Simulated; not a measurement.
# C3H5F3O: single points with varied inputs, part 2 of 2

Gaussian basis; the settings change from run to run. The steps go on from the part before.

## Step 7: wB97X/x2c-TZVPPall

Options: unrestricted orbitals.

Contents of in.yaml:

```yaml
crystal:
  periodic: [false, false, false]
  atoms:
    - {symbol: C, position_ang: [-1.488863, 1.094053, -0.410898]}
    - {symbol: O, position_ang: [-0.473270, 0.526099, 0.412098]}
    - {symbol: C, position_ang: [0.350899, -0.353141, -0.189972]}
    - {symbol: F, position_ang: [-0.336224, -1.401514, -0.713209]}
    - {symbol: F, position_ang: [0.994357, 0.210304, -1.245360]}
    - {symbol: C, position_ang: [1.350493, -0.838098, 0.840139]}
    - {symbol: F, position_ang: [2.206410, -1.738959, 0.272976]}
    - {symbol: H, position_ang: [-2.153431, 0.318987, -0.796156]}
    - {symbol: H, position_ang: [-2.046876, 1.769386, 0.233269]}
    - {symbol: H, position_ang: [-1.049079, 1.653288, -1.238320]}
    - {symbol: H, position_ang: [0.806936, -1.315136, 1.658418]}
    - {symbol: H, position_ang: [1.915549, 0.019731, 1.210917]}
basis:
  gaussian: {orbitals: x2c-TZVPPall}
magnetization: {spin_polarized: true, initial_magnetization: 0}
hamiltonian: {xc: {name: wB97X}}
output: {forces: true}
```

Launch:

```console
dft run in.yaml --threads 4 --pin off --events-out ev --progress --plain --max-ram 11315MiB
```

Standard output, shortened:

```text
Functional definition: wB97X
  name "wB97X"
  cite "Chai & Head-Gordon, J. Chem. Phys. 128, 084106 (2008) doi:10.1063/1.2834918"
  cite "Becke, J. Chem. Phys. 107, 8554 (1997) doi:10.1063/1.475007"
[...]
  # The coefficients of nought are those of the uniform gas.
[...]
      + exact_x_lr(omega)
[...]
      + integral(e_c_pw_opposite_spin*poly(b97_u_opposite, 1, cos1, cos2, cos3, cos4))
1454 factors; their error is unknown
330 factors; integrals over basis functions are off by at most 9.4e-6 eV
[...]
mean field -13402.77169546 eV, -492.5427750831 hartree, gradient 5.3e-5 eV, S^2 0.000000; 0 other end points of the search recorded, 0 dependent functions left out
[...]
reference -13402.77166538 eV, -492.5427739776 hartree; 29, 29 occupied and 258, 258 virtual orbitals, 1454 factors
Total energy: -13402.77166538 eV, -492.5427739776 hartree
Relativity: scalar
[...]
Atom 2 at     0.350899    -0.353141    -0.189972 Å, force     0.074898    -0.014363     0.141306 eV/Å
Atom 3 at    -0.336224    -1.401514    -0.713209 Å, force    -0.099789    -0.120589    -0.062581 eV/Å
Atom 4 at     0.994357     0.210304    -1.245360 Å, force     0.068297     0.081207    -0.129859 eV/Å
Atom 5 at     1.350493    -0.838098     0.840139 Å, force    -0.082188     0.134548     0.198017 eV/Å
Atom 6 at     2.206410    -1.738959     0.272976 Å, force     0.127709    -0.132585    -0.083079 eV/Å
Atom 7 at    -2.153431     0.318987    -0.796156 Å, force     0.040770     0.032975     0.023824 eV/Å
Atom 8 at    -2.046876     1.769386     0.233269 Å, force     0.025396    -0.034487    -0.040099 eV/Å
Atom 9 at    -1.049079     1.653288    -1.238320 Å, force    -0.013390    -0.032397     0.045678 eV/Å
Atom 10 at     0.806936    -1.315136     1.658418 Å, force     0.031647     0.019065    -0.051016 eV/Å
Atom 11 at     1.915549     0.019731     1.210917 Å, force    -0.026987    -0.050257    -0.026755 eV/Å
Dipole moment:    -0.346586     0.376042     0.266354 e Å
```

Wall time 10 s (4 threads of Intel Xeon 6975P-C, shared host); peak memory 1.3 GiB.

Largest force 0.253 eV/Å, dipole 2.77 D, ⟨S²⟩ 0.000.

## Step 8: B2GP-PLYP/STO-3G

Options: density fitting with def2-universal-jkfit.

Edit in.yaml of step 7 so:

```diff
@@ -16,5 +16,3 @@
 basis:
-  gaussian: {orbitals: x2c-TZVPPall}
-magnetization: {spin_polarized: true, initial_magnetization: 0}
-hamiltonian: {xc: {name: wB97X}}
-output: {forces: true}
+  gaussian: {orbitals: STO-3G, fitting: {mean_field: def2-universal-jkfit}}
+hamiltonian: {xc: {name: B2GP-PLYP}}
```

Same command.

Standard output, shortened:

```text
Functional definition: B2GP-PLYP
  name "B2GP-PLYP"
  cite "Karton, Tarnopolsky, Lamère, Schatz & Martin, J. Phys. Chem. A 112, 12868 (2008) doi:10.1021/jp801805p"
  cite "Becke, Phys. Rev. A 38, 3098 (1988) doi:10.1103/PhysRevA.38.3098"
  cite "Lee, Yang & Parr, Phys. Rev. B 37, 785 (1988) doi:10.1103/PhysRevB.37.785"
[...]
623 factors; integrals over basis functions are off by at most 5.8e-3 eV
[...]
mean field -13179.97296992 eV, -484.3550729379 hartree, gradient 7.1e-7 eV, S^2 0.000000; 0 other end points of the search recorded, 0 dependent functions left out
7 core orbitals not correlated: weight in the atoms' cores, before any rotation towards them, 1.000 or more for the frozen orbitals, at most 0.000 for the correlated occupied ones
reference -13179.97305696 eV, -484.3550761368 hartree; 22, 22 occupied and 11, 11 virtual orbitals, 623 factors
second order -7.55415077 eV of doubles, -0.00000000 eV of singles
Total energy: -13182.69255124 eV, -484.4550157082 hartree
```

Run time: 0.4 s. Hardware: 4 threads of Intel Xeon 6975P-C, shared host.

## Step 9: revPBE0/aug-pcseg-2

Set apart from the defaults: atoms shaken by 0.15 Å.

Contents of in.yaml:

```yaml
crystal:
  periodic: [false, false, false]
  atoms:
    - {symbol: C, position_ang: [-1.460719, 1.100499, -0.213398]}
    - {symbol: O, position_ang: [-0.546457, 0.402437, 0.390284]}
    - {symbol: C, position_ang: [0.228916, -0.444286, -0.174383]}
    - {symbol: F, position_ang: [-0.373064, -1.487995, -0.605688]}
    - {symbol: F, position_ang: [1.263205, -0.010986, -1.291499]}
    - {symbol: C, position_ang: [1.194672, -0.969603, 1.055395]}
    - {symbol: F, position_ang: [2.111666, -1.757690, 0.064171]}
    - {symbol: H, position_ang: [-1.925630, 0.327121, -0.872004]}
    - {symbol: H, position_ang: [-2.074506, 1.674895, 0.629306]}
    - {symbol: H, position_ang: [-1.195543, 1.754362, -1.357153]}
    - {symbol: H, position_ang: [0.923648, -1.276537, 1.722197]}
    - {symbol: H, position_ang: [2.063289, 0.199616, 1.004874]}
basis:
  gaussian: {orbitals: aug-pcseg-2}
hamiltonian: {xc: {name: revPBE0}}
output: {forces: true}
```

Launched as before.

Standard output, shortened:

```text
Functional definition: revPBE0
  name "revPBE0"
  cite "Zhang & Yang, Phys. Rev. Lett. 80, 890 (1998) doi:10.1103/PhysRevLett.80.890"
  cite "Adamo & Barone, J. Chem. Phys. 110, 6158 (1999) doi:10.1063/1.478522"
  cite "Perdew, Burke & Ernzerhof, Phys. Rev. Lett. 77, 3865 (1996) doi:10.1103/PhysRevLett.77.3865"
[...]
1701 factors; their error is unknown
[...]
mean field -13380.42670396 eV, -491.7216117916 hartree, gradient 2.9e-5 eV, S^2 0.000000; 0 other end points of the search recorded, 0 dependent functions left out
[...]
reference -13380.42677002 eV, -491.7216142193 hartree; 29, 29 occupied and 408, 408 virtual orbitals, 1701 factors
Total energy: -13380.42677002 eV, -491.7216142193 hartree
Atom 0 at    -1.460719     1.100499    -0.213398 Å, force    -4.600449     2.837661    -5.512436 eV/Å
Atom 1 at    -0.546457     0.402437     0.390284 Å, force     3.391731     1.520861     2.721391 eV/Å
Atom 2 at     0.228916    -0.444286    -0.174383 Å, force     6.107644    -1.933570     2.650988 eV/Å
Atom 3 at    -0.373064    -1.487995    -0.605688 Å, force    -1.538687    -1.651299    -2.398855 eV/Å
Atom 4 at     1.263205    -0.010986    -1.291499 Å, force    -3.596171    -0.086455     2.452248 eV/Å
Atom 5 at     1.194672    -0.969603     1.055395 Å, force    14.554780    15.922257   -30.806972 eV/Å
Atom 6 at     2.111666    -1.757690     0.064171 Å, force    -1.642627    -0.077743     3.754062 eV/Å
Atom 7 at    -1.925630     0.327121    -0.872004 Å, force    -1.773758     0.693946     0.991653 eV/Å
Atom 8 at    -2.074506     1.674895     0.629306 Å, force     1.045608    -1.159587    -2.546109 eV/Å
Atom 9 at    -1.195543     1.754362    -1.357153 Å, force     0.216791    -0.754735     4.031969 eV/Å
Atom 10 at     0.923648    -1.276537     1.722197 Å, force    -9.243927   -11.525910    23.337678 eV/Å
Atom 11 at     2.063289     0.199616     1.004874 Å, force    -2.920936    -3.785426     1.324383 eV/Å
Dipole moment:    -0.644050     0.335764     0.495491 e Å
```

It took 8.5 s on 4 threads of Intel Xeon 6975P-C, shared host; peak memory 2.2 GiB.

Largest force 37.609 eV/Å, dipole 4.22 D.

## Step 10: wB97X/aug-cc-pVDZ

This run has unrestricted orbitals.

Contents of in.yaml:

```yaml
crystal:
  periodic: [false, false, false]
  atoms:
    - {symbol: C, position_ang: [-1.488863, 1.094053, -0.410898]}
    - {symbol: O, position_ang: [-0.473270, 0.526099, 0.412098]}
    - {symbol: C, position_ang: [0.350899, -0.353141, -0.189972]}
    - {symbol: F, position_ang: [-0.336224, -1.401514, -0.713209]}
    - {symbol: F, position_ang: [0.994357, 0.210304, -1.245360]}
    - {symbol: C, position_ang: [1.350493, -0.838098, 0.840139]}
    - {symbol: F, position_ang: [2.206410, -1.738959, 0.272976]}
    - {symbol: H, position_ang: [-2.153431, 0.318987, -0.796156]}
    - {symbol: H, position_ang: [-2.046876, 1.769386, 0.233269]}
    - {symbol: H, position_ang: [-1.049079, 1.653288, -1.238320]}
    - {symbol: H, position_ang: [0.806936, -1.315136, 1.658418]}
    - {symbol: H, position_ang: [1.915549, 0.019731, 1.210917]}
basis:
  gaussian: {orbitals: aug-cc-pVDZ}
magnetization: {spin_polarized: true, initial_magnetization: 0}
hamiltonian: {xc: {name: wB97X}}
output: {forces: true}
```

The command is unchanged.

Standard output, shortened:

```text
Functional definition: wB97X
  name "wB97X"
  cite "Chai & Head-Gordon, J. Chem. Phys. 128, 084106 (2008) doi:10.1063/1.2834918"
  cite "Becke, J. Chem. Phys. 107, 8554 (1997) doi:10.1063/1.475007"
[...]
  # The coefficients of nought are those of the uniform gas.
[...]
      + exact_x_lr(omega)
[...]
      + integral(e_c_pw_opposite_spin*poly(b97_u_opposite, 1, cos1, cos2, cos3, cos4))
1741 factors; their error is unknown
724 factors; integrals over basis functions are off by at most 3.1e-6 eV
[...]
mean field -13388.80611757 eV, -492.0295495620 hartree, gradient 1.5e-5 eV, S^2 0.000000; 0 other end points of the search recorded, 0 dependent functions left out
[...]
reference -13388.80606574 eV, -492.0295476571 hartree; 29, 29 occupied and 177, 177 virtual orbitals, 1741 factors
Total energy: -13388.80606574 eV, -492.0295476571 hartree
[...]
Atom 2 at     0.350899    -0.353141    -0.189972 Å, force     0.170798     0.006476     0.443837 eV/Å
Atom 3 at    -0.336224    -1.401514    -0.713209 Å, force    -0.296061    -0.427512    -0.235118 eV/Å
Atom 4 at     0.994357     0.210304    -1.245360 Å, force     0.251710     0.234586    -0.454287 eV/Å
Atom 5 at     1.350493    -0.838098     0.840139 Å, force    -0.300485     0.306735     0.171068 eV/Å
Atom 6 at     2.206410    -1.738959     0.272976 Å, force     0.361081    -0.382908    -0.251548 eV/Å
Atom 7 at    -2.153431     0.318987    -0.796156 Å, force    -0.109440    -0.168937    -0.057937 eV/Å
Atom 8 at    -2.046876     1.769386     0.233269 Å, force    -0.098372     0.125508     0.133508 eV/Å
Atom 9 at    -1.049079     1.653288    -1.238320 Å, force     0.112314     0.099037    -0.146536 eV/Å
Atom 10 at     0.806936    -1.315136     1.658418 Å, force    -0.092087    -0.114603     0.135223 eV/Å
Atom 11 at     1.915549     0.019731     1.210917 Å, force     0.124755     0.147692     0.048222 eV/Å
Dipole moment:    -0.352747     0.383320     0.272888 e Å
```

Run time: 9 s. Hardware: 4 threads of Intel Xeon 6975P-C, shared host; peak memory 1.2 GiB.

Largest force 0.583 eV/Å, dipole 2.82 D, ⟨S²⟩ 0.000.

## Step 11: All runs side by side

| level | charge | multiplicity | geometry | functions | energy (eV) | time |
| --- | --- | --- | --- | --- | --- | --- |
| revPBE0/cc-pVDZ | 0 | 1 | relaxed | 123 | -13384.219 | 3.5 s |
| B97M-V/def2-SVPD | 0 | 1 | relaxed | 192 | -13376.644 | 6.5 s |
| B2GP-PLYP/6-31G | 0 | 1 | relaxed | 73 | -13367.046 | 0.65 s |
| B2GP-PLYP/def2-TZVPP | 0 | 1 | relaxed | 287 | -13385.140 | 7 s |
| B3LYP/x2c-TZVPPall | 1 | 2 | relaxed | 287 | -13394.645 | 17 s |
| wB97X/x2c-TZVPPall | 0 | 1 | relaxed | 287 | -13402.772 | 10 s |
| B2GP-PLYP/STO-3G | 0 | 1 | relaxed | 40 | -13182.693 | 0.4 s |
| revPBE0/aug-pcseg-2 | 0 | 1 | shaken | 437 | -13380.427 | 8.5 s |
| wB97X/aug-cc-pVDZ | 0 | 1 | relaxed | 206 | -13388.806 | 9 s |

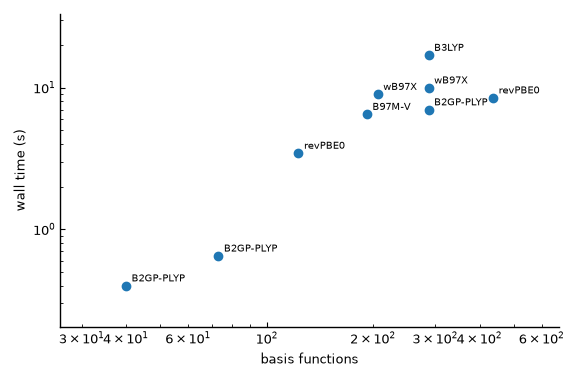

Wall time against the number of basis functions (shared host).

## Step 12: Summary of results

What follows sums up all 2 parts.

| quantity | value |
| --- | --- |
| runs | 9 |
| quickest | B2GP-PLYP/STO-3G, 0.4 s |
| slowest | B3LYP/x2c-TZVPPall, 17 s |
| spread of total energies, same state and geometry | 220.1 eV |
| dipole, same state and geometry | 2.62 to 2.82 D |

What this shows: B3LYP/x2c-TZVPPall took 43 times as long as B2GP-PLYP/STO-3G. The jobs differ in tasks and options as well as level. The totals spread over 220 eV; they can't be compared across methods or bases. At the PBE0-D4/def2-TZVP geometry and in the same state, the sound runs without point charges leave forces up to 0.58 eV/Å (wB97X/aug-cc-pVDZ), against 37.6 eV/Å where the atoms were moved. At that geometry and state the dipole changes by 8 % between the lowest and highest value.
